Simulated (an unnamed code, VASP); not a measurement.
# CePd3: VASP beside the unnamed code

Wanted: the spread between two codes on one cell, functional and k mesh. The cell comes out of the VASP series on this material, whose earlier steps may have relaxed, scaled or displaced it; both programs get it as it stands.

Main program and level: unnamed code; plane waves, with VASP 6.6.1 beside it; relaxation of cell and atoms at PBEsol, DFT+U.

In doubt: a part-filled 4f shell, where there is one, can sit in one of many states, so energies may not be the lowest and differences between runs may mislead; derivatives with an open 4f shell can jump between states, which bears on forces and vibrations.

## (1) The starting structure

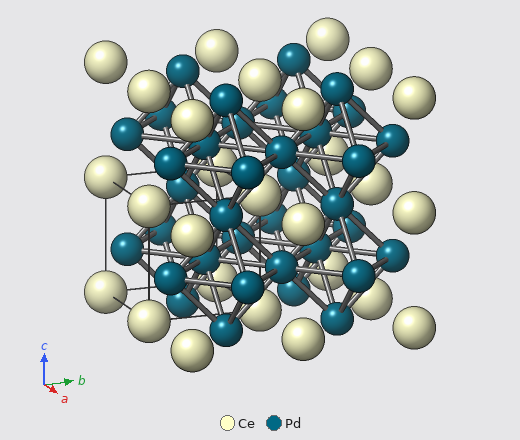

The starting structure, seen slightly off an axis (cerium light yellow, palladium blue). 2×2×2 cells are drawn. Some periodic images of atoms are drawn too.

Structure file:

```cif
data_structure
_symmetry_space_group_name_H-M 'P 1'
_symmetry_Int_Tables_number 1
_cell_length_a 4.1065
_cell_length_b 4.1065
_cell_length_c 4.1065
_cell_angle_alpha 90.000
_cell_angle_beta 90.000
_cell_angle_gamma 90.000
_cell_volume 69.25
loop_
_atom_site_label
_atom_site_type_symbol
_atom_site_fract_x
_atom_site_fract_y
_atom_site_fract_z
_atom_site_occupancy
Ce1 Ce 0.00000 0.00000 0.00000 1
Pd2 Pd 0.50000 0.50000 0.00000 1
Pd3 Pd 0.00000 0.50000 0.50000 1
Pd4 Pd 0.50000 0.00000 0.50000 1
```

## (2) the unnamed code: relaxation of cell and atoms, PBEsol, DFT+U

The unnamed code runs on its default PAW (the set named soft_2) files.

The relaxed volume is the usual yardstick between codes: its relative difference is about their pressure difference at one cell divided by the bulk modulus.

input.yaml

```yaml
crystal:
  lattice:
    - [4.106491999, 0.0, 0.0]
    - [0.0, 4.106491999, 0.0]
    - [0.0, 0.0, 4.106491999]
  atoms:
    - { symbol: Ce, position: [0.0, 0.0, 0.0], spin: 1.0 }
    - { symbol: Pd, position: [0.5, 0.5, 0.0] }
    - { symbol: Pd, position: [0.0, 0.5, 0.5] }
    - { symbol: Pd, position: [0.5, 0.0, 0.5] }
hamiltonian:
  xc: pbesol
  pseudopotentials: { kind: paw }
  hubbard: { sites: [{ species: Ce, l: f, u_eff: 6.0 }] }
magnetization:
  spin_polarized: true
kpoints:
  mp_grid: { grid: [8, 8, 8] }
scf:
  occupations: { method: methfessel_paxton, width: 0.15 }
relax:
  f_tol: 0.01
  max_steps: 60
  cell: { stress_tol: 0.05 }
output:
  forces: true
  stress: true
```

Started as:

```console
dft run input.yaml --threads 4 --pin off --max-ram 9216MiB --backend cpu --events-out ev --progress --plain --runs-dir out
```

Numbers of over 12 decimals in the logs are rounded to 6 here.

The log of the run:

```text
Ce: projections on atomic orbitals take those of the free atom [Kr 4d10] 4f1 5s2 5p6 5d1 6s2, of charge +0.00 (hamiltonian.pseudopotentials.projection_atoms); the dataset's partial waves leave at most 1.4e-5 of an orbital's norm unspanned inside its sphere
Pd: projections on atomic orbitals take those of the free atom [Ar 3d10] 4s2 4p6 4d10, of charge +0.00 (hamiltonian.pseudopotentials.projection_atoms); the dataset's partial waves leave at most 1.0e-5 of an orbital's norm unspanned inside its sphere
band count auto-derived: 43, from the close of a first SCF at 41 (N_el = 66.0; filled up to band 33; 41 by the electrons, moments and atoms)
Engine: dft, aarch64-unknown-linux-gnu
Pseudopotentials: kind: paw
Pseudopotential: Ce, paw, valence charge 12, recommended cutoff 420 eV (normal), Ce.paw
Pseudopotential: Pd, paw, valence charge 18, recommended cutoff 420 eV (normal), Pd.paw
Functional definition: PBEsol
  exchange = pbesol_x
  correlation = pbesol_c
Crystal: 4 atoms, lattice volume = 69.249 Å³
Basis set: ecut = 420 eV, 1357 PW (Γ), exchange–correlation on 60×60×60 points (8 copies of the dense FFT grid, shifted against one another)
Bands: 41, of which v1, the nominal top of the filled ones, is band 33 counted from 1 (32 counted from 0)
Symmetry: 48 space group operations
Space group: Pm-3m (ITA 221), of the structure as read, at distance tolerance 4.1e-5 Å
Magnetic group: BNS 221.92 (UNI 1594), of the structure as read, at distance tolerance 4.1e-5 Å
k-points: 35 of 512
Non-local potential: Ce, projectors of the file, l = 0: 3, l = 1: 2, l = 2: 2, l = 3: 3
Non-local potential: Pd, projectors of the file, l = 0: 2, l = 1: 2, l = 2: 2, l = 3: 1
PAW form: soft (Blöchl's): semilocal exchange-correlation on the pseudo side does not see the compensation charge
PAW frozen core: Ce, regenerated for the run's functional, and the local potential with it (the file was generated under x = pbe(κ = 0.804, μ = 0.219515), c = pbe(β = 0.066725))
PAW frozen core: Pd, regenerated for the run's functional, and the local potential with it (the file was generated under x = pbe(κ = 0.804, μ = 0.219515), c = pbe(β = 0.066725))
PAW one-centre angular grid: Ce, 590 points (default); XC on 64 Gauss nodes
PAW one-centre angular grid: Pd, 590 points (default); XC on 64 Gauss nodes
Initial density: superposition of atomic densities (chi_scale 0.1, normalization cell, long waves kept (reshape's long-wave potential 0.00 eV rms))
Starting moments: Σ|m| = 1 μB on 1 of 4 sites
Initial wavefunctions: pseudopotential atomic-orbital guess
Functional: x = pbesol(κ = 0.804, μ = 0.123457), c = pbesol(β = 0.046)
SCF iter   1: F=—  HF=-27219.314898 eV  |F-HF|=—  |Δ(HF+E_count)|=         —  Δρ=1.49e-1 (↑1.49e-1 ↓1.48e-1)  dr2=6.62e1  dr2_m=1.50e-1  M=0.136 μB ∫|m|=0.490 μB  β_m=0.30  ethr=3.10e-3  ⟨swp⟩=5.0  Hψ=9711  notcnv=0
preconditioner: auto → Kerker (q_TF=auto, 2.707 Å⁻¹)  [metal: Δε(μ)=0.037 eV  Ē_g=7.702 eV  σ=0.150 eV  W_gap=0.21  n_scr=26 (ndim 8)  ℏωp=28.2 eV  f_vac=0.001  D(μ)=1.55/eV (n_scr^D=6)]
spin=Collinear: Kerker preconditioning applied to the charge; magnetization (m = ρ↑ − ρ↓) channel mixes plain (no charge-response kernel on spin).
SCF iter   2: F=—  HF=-27208.758625 eV  |F-HF|=—  |Δ(HF+E_count)|=    1.06e1  S|Δr|=    0.00e0  Δρ=7.40e-2 (↑7.40e-2 ↓7.20e-2)  dr2=1.10e1  dr2_m=9.56e-2  M=0.073 μB ∫|m|=0.270 μB  β_m=0.30  ethr=3.10e-3  ⟨swp⟩=3.7  Hψ=6787  notcnv=0  defer=114
SCF iter   3: F=—  HF=-27205.730458 eV  |F-HF|=—  |Δ(HF+E_count)|=    3.03e0  S|Δr|=    0.00e0  Δρ=3.59e-2 (↑3.59e-2 ↓3.52e-2)  dr2=1.82e0  dr2_m=4.53e-2  M=0.105 μB ∫|m|=0.251 μB  β_m=0.30  ethr=3.10e-3  ⟨swp⟩=5.2  Hψ=7002  notcnv=0  defer=64
SCF iter   4: F=—  HF=-27205.961300 eV  |F-HF|=—  |Δ(HF+E_count)|=   2.31e-1  S|Δr|=    0.00e0  Δρ=9.90e-2 (↑9.90e-2 ↓1.49e-2)  dr2=9.95e0  dr2_m=1.24e0  M=0.911 μB ∫|m|=1.256 μB  β_m=1.00  ethr=2.75e-3  ⟨swp⟩=4.4  Hψ=7658  notcnv=2  defer=18
SCF iter   5: F=—  HF=-27205.203065 eV  |F-HF|=—  |Δ(HF+E_count)|=   7.58e-1  S|Δr|=    0.00e0  Δρ=2.45e-2 (↑2.22e-2 ↓2.45e-2)  dr2=4.69e-1  dr2_m=2.22e-1  M=0.397 μB ∫|m|=0.658 μB  β_m=0.30  ethr=2.75e-3  ⟨swp⟩=3.1  Hψ=4699  notcnv=0  defer=18
SCF iter   6: F=—  HF=-27205.422172 eV  |F-HF|=—  |Δ(HF+E_count)|=   2.19e-1  S|Δr|=    0.00e0  Δρ=1.92e-2 (↑1.92e-2 ↓1.42e-2)  dr2=6.94e-1  dr2_m=3.03e-2  M=0.488 μB ∫|m|=0.748 μB  β_m=1.00  ethr=7.11e-4  ⟨swp⟩=2.8  Hψ=5578  notcnv=0  defer=29
SCF iter   7: F=—  HF=-27205.430823 eV  |F-HF|=—  |Δ(HF+E_count)|=   8.65e-3  S|Δr|=    0.00e0  Δρ=1.07e-2 (↑1.07e-2 ↓7.69e-3)  dr2=1.37e-2  dr2_m=5.26e-2  M=0.249 μB ∫|m|=0.481 μB  β_m=0.30  ethr=7.11e-4  ⟨swp⟩=3.2  Hψ=4899  notcnv=0  defer=30
SCF iter   8: F=—  HF=-27205.457415 eV  |F-HF|=—  |Δ(HF+E_count)|=   2.66e-2  S|Δr|=    0.00e0  Δρ=1.01e-2 (↑1.01e-2 ↓3.14e-3)  dr2=7.81e-2  dr2_m=2.09e-2  M=0.205 μB ∫|m|=0.422 μB  β_m=0.30  ethr=2.08e-5  ⟨swp⟩=2.3  Hψ=4954  notcnv=0  defer=26
Mixer restart at iter 8: flushing history
spin-set hold released at iteration 8 (site moments contracting): the magnetisation degrees of freedom join the quasi-Newton model from the next iteration; the mixer history was flushed
[...]
Occupation matrices written to <dir>
--- The result so far, ahead of a search for a lower minimum behind the relaxation; the run's own can be another ---
--- Relaxed structure (10 steps of the walk, 7 accepted, 3 SCFs on fresh bases) ---
  F+E_penalty+E_count = -27206.62183495 eV   max|allowed force component| = 2.419e-29 eV/Å   (the final SCF, on the basis selected at the relaxed cell)
  cell:  # Å, volume = 71.5913 Å³
    - [4.152281, -0.000612644, 0.000612644]
    - [-0.000612644, 4.152281, 0.000612644]
    - [0.000612644, 0.000612644, 4.152281]
  atoms:
    - { symbol: Ce, position: [0, 0, 0] }
    - { symbol: Pd, position: [0.500000, 0.500000, 0.0] }
    - { symbol: Pd, position: [0.0, 0.5, 0.5] }
    - { symbol: Pd, position: [0.5, 0, 0.5] }
--- Search for a lower minimum behind the relaxation: the rows below count on from the relaxation's ---
Stability of the state it starts from, as read at its close in the collinear treatment: not read, because cold or Methfessel-Paxton smearing, or corrected tetrahedra, fill the levels in a way that the test cannot read (fill_not_monotonic); its run was given moments
iter 1 solved again at ethr=8.98e-9 eV; its pass at ethr=3.10e-3 eV (dr2=5.93e-6 eV) is discarded
SCF iter   1: F=—  HF=-27206.621836 eV  |F-HF|=—  |Δ(HF+E_count)|=         —  Δρ=2.16e-7 (↑2.12e-7 ↓2.16e-7)  dr2=2.92e-11  dr2_m=6.85e-13  M=1.007 μB ∫|m|=1.080 μB  β_m=0.30  ethr=8.98e-9  ⟨swp⟩=5.2  Hψ=53601  notcnv=0
eigensolver tolerance schedule: the retry pair's looser diagonalisation over-reported the residual by 203266.15 of it (diagonalisation noise at 1.43 of the residual, at the tolerance the schedule requests for it); recorded, not acted on — ethr = c·dr2/N_el stays at c = 1.0e-1
spin=Collinear: Kerker preconditioning applied to the charge; magnetization (m = ρ↑ − ρ↓) channel mixes plain (no charge-response kernel on spin).
SCF iter   2: F=-27206.621835 eV  HF=-27206.621835 eV  |F-HF|=0.00e0  |Δ(HF+E_count)|=   8.46e-7  S|Δr|=    0.00e0  Δρ=1.09e-7 (↑1.09e-7 ↓1.09e-7)  dr2=1.15e-11  dr2_m=4.78e-13  M=1.007 μB ∫|m|=1.080 μB  ethr=1.00e-12  ⟨swp⟩=5.2  Hψ=26143  notcnv=0
SCF 1 converged in 2 iterations: F = -27206.621835 eV  dr2 = 1.15e-11
WARN: a single-point calculation of the run's input, under the relaxation's own `scf.mixing.negative_modes` where the relaxation goes by `scf.lower_state_search: light` itself or types `scf.max_iter`, was made at the relaxed geometry, from the density of the relaxation's final state, in 2 SCF iterations in all. It converged -0.0 meV from the relaxation's final energy, with moments (0.97, -0.01, -0.01, -0.01 Bohr magnetons, atom by atom), which does not count as lower, and the relaxation's result stands. No further magnetic order was relaxed to its end, and one can end lower (see `relax.adjacent_minimum`). [rest of the remark cut]
SCF converged after 2 iterations
Stability not checked: this state was not tested for a lower state beside it, because cold or Methfessel-Paxton smearing, or corrected tetrahedra, fill the levels in a way that the test cannot read (fill_not_monotonic; see scf.lower_state_search)
Magnetization: 1.0068 μB (33.5034 up, 32.4966 down)
Absolute magnetization: 1.0628 μB (∫|ρ↑−ρ↓|, with the PAW one-centre terms)
Spin contamination: 0.0288 ħ² per cell (⟨S²⟩ above its minimum at these occupations)
Per-site moments (μB) at R_I (Å): [(0.974218, 1.210965), (-0.00536448, 1.210965), (-0.00536448, 1.210965), (-0.00536448, 1.210965)]
Free energy (F): -27206.621835 eV
Harris-Foulkes:  -27206.621835 eV  (|F-HF|=1.46e-11)
Internal energy: -27206.623973 eV  (E = F + TS)
E sigma→0 (E₀):  -27206.622369 eV
Entropy (-TS):   0.002138 eV (0.534 meV/atom)
Fermi energy:    17.779570 eV
--- Per-component energies (eV) ---
  E_band       = -462.093091
  E_kinetic    = 1917.474774
  E_local      = -6467.958488  (includes V_loc(G=0)·N_el)
  E_nonlocal   = 624.285931
  E_hartree    = 2654.931040
  E_xc         = -725.456103
  E_vxc        = -881.611085  (∫ρ·V_xc dr)
  E_hubbard    = 0.420284  (on-site DFT+U / exact-exchange correction)
  E_vhub       = -2.534726  (the Hubbard potential's part of the band-sum identity)
  E_paw        = -16448.461384  (= ΣΔE_a)
  E_vpaw       = -961.612168  (= ΣTr[D̂ρ^β])
  E_aug_tail   = 0.000666  (compensation charges beyond the density's cutoff)
  E_ewald      = -8762.994562
  E_core_change = 1.133868  (= ΣΔE_core)
  E_smearing   = 0.002138  (= −TS)
  E_closure    = -0.000000  (closes the sum)
  Σ components = -27206.621835   (vs F -27206.621835, Δ=0.00e0)
--- Forces (eV/Å), atoms counted from 1 ---
  atom   1  Ce     0.00000000     0.00000000     0.00000000
  atom   2  Pd     0.00000000     0.00000000     0.00000000
  atom   3  Pd     0.00000000     0.00000000     0.00000000
  atom   4  Pd     0.00000000     0.00000000     0.00000000
  max |Σ_I F_I| component: 3.79e-29 eV/Å
--- Stress (GPa, compression-positive) ---
       -0.001162      -0.001578       0.001576
       -0.001576      -0.001162       0.001578
        0.001578       0.001576      -0.001162
  P = ⅓ Tr σ = -0.0012 GPa (-0.012 kbar)
--- Band table (eV; the first three rows and the last of 180) ---
  k-point 0 ↑: bands = [... 29 lower, 17.2647, 17.7247, 17.7247, 17.7261, 21.3489, 21.3489, 21.4893, 21.4893, ... 6 higher]
  k-point 1 ↑: bands = [... 29 lower, 17.1714, 17.4594, 17.4827, 17.7254, 20.3019, 21.2284, 21.3770, 21.5566, ... 6 higher]
  k-point 2 ↑: bands = [... 29 lower, 16.8312, 16.9550, 16.9574, 17.7261, 18.8885, 20.8389, 20.9014, 20.9509, ... 6 higher]
  k-point 89 ↓: bands = [... 29 lower, 17.4059, 17.4059, 18.5292, 20.3413, 20.3413, 20.3774, 21.0317, 21.0317, ... 6 higher]
--- Relaxed structure (10 steps of the walk, 7 accepted, 3 SCFs on fresh bases) ---
  F+E_penalty+E_count = -27206.62183495 eV   max|allowed force component| = 2.419e-29 eV/Å   (the final SCF, on the basis selected at the relaxed cell)
  cell:  # Å, volume = 71.5913 Å³
    - [4.152281, -0.000612644, 0.000612644]
    - [-0.000612644, 4.152281, 0.000612644]
    - [0.000612644, 0.000612644, 4.152281]
  atoms:
    - { symbol: Ce, position: [0, 0, 0] }
    - { symbol: Pd, position: [0.500000, 0.500000, 0.0] }
    - { symbol: Pd, position: [0.0, 0.5, 0.5] }
    - { symbol: Pd, position: [0.5, 0, 0.5] }
```

The job ended after 9.2 min (4 threads of Arm Neoverse V1, shared host; peak memory 1.8 GiB; 36 min of CPU time).

(Continued in part 2 of 2.)

[Lines on the potential files, build, host, timing and source positions are cut from VASP's logs without a mark.]

[Logs are printed without paths, hosts, clocks, repeated set-up lines and the standing remarks that a program may print on its own settings, such as how far it seeks lower states.]

[Hosts, paths, dates, database ids (printed as entryN), source tags and the programs' standing remarks are cut or masked in the printed files.]
